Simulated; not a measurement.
# Second-order quadrupolar lines: ³³S in K₃SO₄F

K₃SO₄F, tetragonal, space group I4/mcm (No. 140). The field gradients at the nuclei come from a PBEsol calculation by the program. ³³S has spin 3/2. Drawn is its central transition under fast spinning, to second order in the quadrupolar coupling, with 0.25 ppm of broadening; dotted lines mark the isotropic shift.

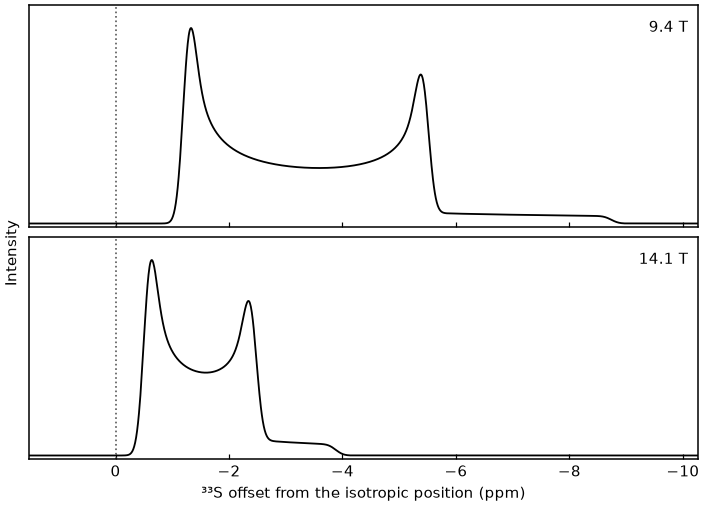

```
site        neighbours  atoms in the computed cell  C_Q (MHz)     η
   S  four O at 1.50 Å                           2       0.36  0.00
```

The steps and horns of the line aren't separate sites; they belong to crystallites turned differently against the field. The second-order effect pulls the line to the right of its isotropic position, the centre of gravity of S by 3.5 ppm at 9.4 T and by 1.6 ppm at 14.1 T. In ppm it falls with the square of the field, so the line also narrows by the same factor, 2.2. Whether K₃SO₄F takes this structure at room conditions isn't tested here.

Measured cost: 3.4 s on 8 threads of Arm Neoverse N1, shared host (SCF and fields at the nuclei, PBEsol, K3SO4F, 18 atoms, k-mesh 4×4×4, cutoff 420 eV).
